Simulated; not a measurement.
## Molecular dynamics of CH$_{4}$F$_{3}$GaO (part 1 of 2)

The run: molecular dynamics of CH$_{4}$F$_{3}$GaO, SMILES C[OH+][Ga-]([F])([F])[F]. Method and program: RKS BLYP/def2-SVP.

The geometry comes from this level: PBE0-D4/def2-TZVP. Figures and captions count atoms from 1; the log counts them from 0 in places.

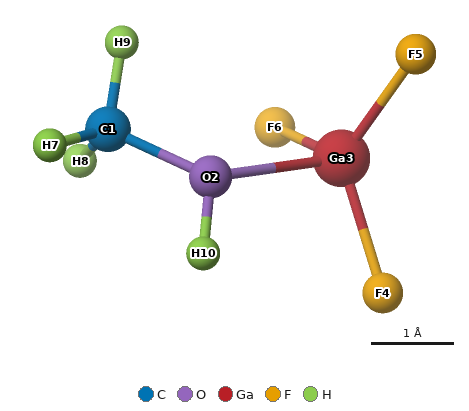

Fig. 1: The starting structure (ball-and-stick view, seen at a tilt; atoms are numbered from 1 in the order of the input). Sticks mark near contacts. Bond lengths as drawn: C–H 1.09 Å, C–O 1.44 Å, F–Ga 1.74 to 1.76 Å, Ga–O 2.02 Å and H–O 0.96 Å.

Key numbers

```json
{"quantity": "outcome", "value": "finished"}
{"quantity": "mean temperature over the second half", "value": "908 K"}
{"quantity": "trajectory", "value": "50 steps, 25 fs"}
{"quantity": "ensemble", "value": "nve"}
{"quantity": "temperature in the input", "value": "1500 K"}
{"quantity": "time step", "value": "0.5 fs"}
{"quantity": "potential energy (last step)", "value": "−63665.5532 eV"}
{"quantity": "SCF solution under orbital rotations (last step)", "value": "stable"}
{"quantity": "largest force (length of the vector) (last step)", "value": "4.366 eV/Å"}
{"quantity": "dipole moment (last step)", "value": "5.29 D"}
{"quantity": "hardware", "value": "4 threads of Arm Neoverse V2, 23 GiB of memory available, shared host"}
{"quantity": "wall time", "value": "56 s (CPU time 3.5 min)"}
{"quantity": "peak memory", "value": "0.18 GiB"}
```

So short a trajectory is not equilibrated.

The input
```yaml
crystal:
  periodic: [false, false, false]
  atoms:
    - {symbol: C, position_ang: [0.555823, -0.886245, 0.994623]}
    - {symbol: O, position_ang: [0.568045, -0.345795, -0.340147]}
    - {symbol: Ga, position_ang: [-0.654204, 1.173326, -0.850038]}
    - {symbol: F, position_ang: [-1.003544, 0.467791, -2.418949]}
    - {symbol: F, position_ang: [0.342950, 2.598944, -0.764802]}
    - {symbol: F, position_ang: [-1.858534, 0.981285, 0.408427]}
    - {symbol: H, position_ang: [1.321825, -1.657059, 1.070662]}
    - {symbol: H, position_ang: [-0.430210, -1.280051, 1.239198]}
    - {symbol: H, position_ang: [0.795964, -0.062936, 1.662536]}
    - {symbol: H, position_ang: [0.444887, -1.040361, -0.998508]}
basis:
  gaussian: {orbitals: def2-SVP}
hamiltonian: {xc: {name: BLYP}}
md: {timestep: 0.5 fs, n_steps: 50, ensemble: nve, temperature: 1500, initial_velocities: maxwell_boltzmann, seed: 705}
```

Run as:
```bash
dft run in.yaml --threads 4 --pin off --events-out ev --progress --plain --max-ram 11315MiB
```

What the program printed
```
Functional definition: BLYP
  name "BLYP"
  cite "Becke, Phys. Rev. A 38, 3098 (1988) doi:10.1103/PhysRevA.38.3098"
  cite "Lee, Yang & Parr, Phys. Rev. B 37, 785 (1988) doi:10.1103/PhysRevB.37.785"
  parameter beta = 0.0042
  parameter a = 0.04918
  parameter b = 0.132
  parameter c = 0.2533
  parameter d = 0.349
  exchange = b88_x(beta = beta)
  correlation = lyp_c(a = a, b = b, c = c, d = d)
1332 factors; their error is unknown
mean field evaluation 1: about -63654.6134 eV, gradient 8.4e1 eV
mean field evaluation 2: about -63617.2658 eV, gradient 1.8e2 eV
mean field evaluation 4: about -63666.1711 eV, gradient 8.2e0 eV
mean field evaluation 8: about -63666.2920 eV, gradient 1.7e-1 eV
mean field evaluation 16: about -63666.2239 eV, gradient 9.6e-5 eV
mean field -63666.22385131 eV, -2339.6905720193 hartree, gradient 3.0e-5 eV, S^2 0.000000; 0 other end points of the search recorded, 0 dependent functions left out
the calculation of the forces begins
reference -63666.22420120 eV, -2339.6905848775 hartree; 38, 38 occupied and 84, 84 virtual orbitals, 1332 factors
md step     0: t =     0.00 fs  T =  1500.0 K  F+E_penalty+E_count = -63666.22385131 eV  E_kin = 1.551120 eV  conserved = -63664.67273133 eV  (28 SCF iters)
these checks for a lower state are left out or cut short: starts, cluster_reference, orbital_swaps, neighbouring_geometries, increment
1332 factors; their error is unknown
mean field -63666.18815992 eV, -2339.6892603847 hartree, gradient 9.0e-6 eV, S^2 0.000000; 0 other end points of the search recorded, 0 dependent functions left out
the calculation of the forces begins
reference -63666.18850952 eV, -2339.6892732325 hartree; 38, 38 occupied and 84, 84 virtual orbitals, 1332 factors
md step     1: t =     0.50 fs  T =  1465.9 K  F+E_penalty+E_count = -63666.18815992 eV  E_kin = 1.515820 eV  conserved = -63664.67233943 eV  (31 SCF iters)
[... from here on the SCF iterations and repeated set-up lines of each step are left out, up to the last step ...]
md step     2: t =     1.00 fs  T =  1400.4 K  F+E_penalty+E_count = -63666.11913403 eV  E_kin = 1.448113 eV  conserved = -63664.67102144 eV  (31 SCF iters)
md step     3: t =     1.50 fs  T =  1324.1 K  F+E_penalty+E_count = -63666.03851738 eV  E_kin = 1.369267 eV  conserved = -63664.66925058 eV  (31 SCF iters)
md step     4: t =     2.00 fs  T =  1262.9 K  F+E_penalty+E_count = -63665.97396182 eV  E_kin = 1.305890 eV  conserved = -63664.66807218 eV  (30 SCF iters)
md step     5: t =     2.50 fs  T =  1233.2 K  F+E_penalty+E_count = -63665.94354537 eV  E_kin = 1.275268 eV  conserved = -63664.66827744 eV  (31 SCF iters)
md step     6: t =     3.00 fs  T =  1232.8 K  F+E_penalty+E_count = -63665.94440278 eV  E_kin = 1.274797 eV  conserved = -63664.66960623 eV  (31 SCF iters)
md step     7: t =     3.50 fs  T =  1242.9 K  F+E_penalty+E_count = -63665.95634473 eV  E_kin = 1.285303 eV  conserved = -63664.67104199 eV  (31 SCF iters)
md step     8: t =     4.00 fs  T =  1242.4 K  F+E_penalty+E_count = -63665.95655319 eV  E_kin = 1.284782 eV  conserved = -63664.67177150 eV  (31 SCF iters)
md step     9: t =     4.50 fs  T =  1218.8 K  F+E_penalty+E_count = -63665.93201037 eV  E_kin = 1.260354 eV  conserved = -63664.67165633 eV  (31 SCF iters)
md step    10: t =     5.00 fs  T =  1171.5 K  F+E_penalty+E_count = -63665.88243899 eV  E_kin = 1.211438 eV  conserved = -63664.67100139 eV  (31 SCF iters)
md step    11: t =     5.50 fs  T =  1108.4 K  F+E_penalty+E_count = -63665.81637047 eV  E_kin = 1.146199 eV  conserved = -63664.67017098 eV  (31 SCF iters)
md step    12: t =     6.00 fs  T =  1040.9 K  F+E_penalty+E_count = -63665.74577165 eV  E_kin = 1.076368 eV  conserved = -63664.66940317 eV  (31 SCF iters)
md step    13: t =     6.50 fs  T =   980.0 K  F+E_penalty+E_count = -63665.68223444 eV  E_kin = 1.013429 eV  conserved = -63664.66880519 eV  (31 SCF iters)
md step    14: t =     7.00 fs  T =   934.8 K  F+E_penalty+E_count = -63665.63505416 eV  E_kin = 0.966639 eV  conserved = -63664.66841483 eV  (31 SCF iters)
md step    15: t =     7.50 fs  T =   911.1 K  F+E_penalty+E_count = -63665.61040977 eV  E_kin = 0.942159 eV  conserved = -63664.66825086 eV  (31 SCF iters)
md step    16: t =     8.00 fs  T =   911.5 K  F+E_penalty+E_count = -63665.61093293 eV  E_kin = 0.942607 eV  conserved = -63664.66832605 eV  (31 SCF iters)
md step    17: t =     8.50 fs  T =   935.0 K  F+E_penalty+E_count = -63665.63547279 eV  E_kin = 0.966845 eV  conserved = -63664.66862784 eV  (31 SCF iters)
md step    18: t =     9.00 fs  T =   976.9 K  F+E_penalty+E_count = -63665.67929106 eV  E_kin = 1.010184 eV  conserved = -63664.66910684 eV  (30 SCF iters)
md step    19: t =     9.50 fs  T =  1030.1 K  F+E_penalty+E_count = -63665.73487042 eV  E_kin = 1.065187 eV  conserved = -63664.66968358 eV  (31 SCF iters)
md step    20: t =    10.00 fs  T =  1085.9 K  F+E_penalty+E_count = -63665.79316458 eV  E_kin = 1.122882 eV  conserved = -63664.67028301 eV  (31 SCF iters)
md step    21: t =    10.50 fs  T =  1135.3 K  F+E_penalty+E_count = -63665.84482084 eV  E_kin = 1.173975 eV  conserved = -63664.67084623 eV  (31 SCF iters)
md step    22: t =    11.00 fs  T =  1170.0 K  F+E_penalty+E_count = -63665.88119763 eV  E_kin = 1.209902 eV  conserved = -63664.67129597 eV  (32 SCF iters)
md step    23: t =    11.50 fs  T =  1183.8 K  F+E_penalty+E_count = -63665.89565193 eV  E_kin = 1.224172 eV  conserved = -63664.67148030 eV  (31 SCF iters)
md step    24: t =    12.00 fs  T =  1174.6 K  F+E_penalty+E_count = -63665.88579520 eV  E_kin = 1.214598 eV  conserved = -63664.67119760 eV  (32 SCF iters)
md step    25: t =    12.50 fs  T =  1146.8 K  F+E_penalty+E_count = -63665.85623492 eV  E_kin = 1.185851 eV  conserved = -63664.67038397 eV  (32 SCF iters)
md step    26: t =    13.00 fs  T =  1111.9 K  F+E_penalty+E_count = -63665.81911453 eV  E_kin = 1.149760 eV  conserved = -63664.66935488 eV  (31 SCF iters)
md step    27: t =    13.50 fs  T =  1083.6 K  F+E_penalty+E_count = -63665.78930389 eV  E_kin = 1.120554 eV  conserved = -63664.66874971 eV  (31 SCF iters)
md step    28: t =    14.00 fs  T =  1069.9 K  F+E_penalty+E_count = -63665.77533506 eV  E_kin = 1.106311 eV  conserved = -63664.66902386 eV  (32 SCF iters)
md step    29: t =    14.50 fs  T =  1066.8 K  F+E_penalty+E_count = -63665.77312477 eV  E_kin = 1.103145 eV  conserved = -63664.66998013 eV  (32 SCF iters)
md step    30: t =    15.00 fs  T =  1061.6 K  F+E_penalty+E_count = -63665.76874116 eV  E_kin = 1.097796 eV  conserved = -63664.67094489 eV  (31 SCF iters)
md step    31: t =    15.50 fs  T =  1041.1 K  F+E_penalty+E_count = -63665.74790998 eV  E_kin = 1.076554 eV  conserved = -63664.67135640 eV  (32 SCF iters)
md step    32: t =    16.00 fs  T =   999.1 K  F+E_penalty+E_count = -63665.70425030 eV  E_kin = 1.033153 eV  conserved = -63664.67109739 eV  (32 SCF iters)
md step    33: t =    16.50 fs  T =   938.9 K  F+E_penalty+E_count = -63665.64133810 eV  E_kin = 0.970943 eV  conserved = -63664.67039530 eV  (31 SCF iters)
md step    34: t =    17.00 fs  T =   870.4 K  F+E_penalty+E_count = -63665.56961458 eV  E_kin = 0.900038 eV  conserved = -63664.66957627 eV  (32 SCF iters)
md step    35: t =    17.50 fs  T =   805.2 K  F+E_penalty+E_count = -63665.50156807 eV  E_kin = 0.832672 eV  conserved = -63664.66889561 eV  (33 SCF iters)
md step    36: t =    18.00 fs  T =   753.6 K  F+E_penalty+E_count = -63665.44778457 eV  E_kin = 0.779306 eV  conserved = -63664.66847831 eV  (32 SCF iters)
md step    37: t =    18.50 fs  T =   722.0 K  F+E_penalty+E_count = -63665.41489708 eV  E_kin = 0.746566 eV  conserved = -63664.66833128 eV  (31 SCF iters)
md step    38: t =    19.00 fs  T =   712.6 K  F+E_penalty+E_count = -63665.40533160 eV  E_kin = 0.736935 eV  conserved = -63664.66839661 eV  (33 SCF iters)
md step    39: t =    19.50 fs  T =   724.8 K  F+E_penalty+E_count = -63665.41810290 eV  E_kin = 0.749493 eV  conserved = -63664.66860989 eV  (32 SCF iters)
md step    40: t =    20.00 fs  T =   755.1 K  F+E_penalty+E_count = -63665.44977201 eV  E_kin = 0.780830 eV  conserved = -63664.66894248 eV  (31 SCF iters)
md step    41: t =    20.50 fs  T =   798.3 K  F+E_penalty+E_count = -63665.49494754 eV  E_kin = 0.825543 eV  conserved = -63664.66940486 eV  (32 SCF iters)
md step    42: t =    21.00 fs  T =   847.4 K  F+E_penalty+E_count = -63665.54625164 eV  E_kin = 0.876233 eV  conserved = -63664.67001853 eV  (32 SCF iters)
md step    43: t =    21.50 fs  T =   893.0 K  F+E_penalty+E_count = -63665.59420130 eV  E_kin = 0.923446 eV  conserved = -63664.67075505 eV  (31 SCF iters)
md step    44: t =    22.00 fs  T =   924.9 K  F+E_penalty+E_count = -63665.62791308 eV  E_kin = 0.956450 eV  conserved = -63664.67146294 eV  (31 SCF iters)
md step    45: t =    22.50 fs  T =   934.0 K  F+E_penalty+E_count = -63665.63768060 eV  E_kin = 0.965857 eV  conserved = -63664.67182365 eV  (31 SCF iters)
md step    46: t =    23.00 fs  T =   917.1 K  F+E_penalty+E_count = -63665.61982754 eV  E_kin = 0.948371 eV  conserved = -63664.67145702 eV  (31 SCF iters)
md step    47: t =    23.50 fs  T =   881.7 K  F+E_penalty+E_count = -63665.58202287 eV  E_kin = 0.911775 eV  conserved = -63664.67024794 eV  (31 SCF iters)
md step    48: t =    24.00 fs  T =   846.6 K  F+E_penalty+E_count = -63665.54419620 eV  E_kin = 0.875482 eV  conserved = -63664.66871405 eV  (32 SCF iters)
md step    49: t =    24.50 fs  T =   833.9 K  F+E_penalty+E_count = -63665.53019801 eV  E_kin = 0.862322 eV  conserved = -63664.66787617 eV  (32 SCF iters)
these checks for a lower state are left out or cut short: starts, cluster_reference, orbital_swaps, neighbouring_geometries, increment
1332 factors; their error is unknown
mean field -63665.55279674 eV, -2339.6659112187 hartree, gradient 1.2e-5 eV, S^2 0.000000; 0 other end points of the search recorded, 0 dependent functions left out
the calculation of the forces begins
reference -63665.55315308 eV, -2339.6659243137 hartree; 38, 38 occupied and 84, 84 virtual orbitals, 1332 factors
1332 factors; their error is unknown
mean field evaluation 416: about -63665.4124 eV, gradient 1.1e1 eV
mean field -63665.55279674 eV, -2339.6659112187 hartree, gradient 1.2e-5 eV, S^2 0.000000; 1 other end points of the search recorded, 0 dependent functions left out
the calculation of the forces begins
reference -63665.55315308 eV, -2339.6659243137 hartree; 38, 38 occupied and 84, 84 virtual orbitals, 1332 factors
md step    50: t =    25.00 fs  T =   855.3 K  F+E_penalty+E_count = -63665.55279674 eV  E_kin = 0.884400 eV  conserved = -63664.66839723 eV  (30 SCF iters)
```
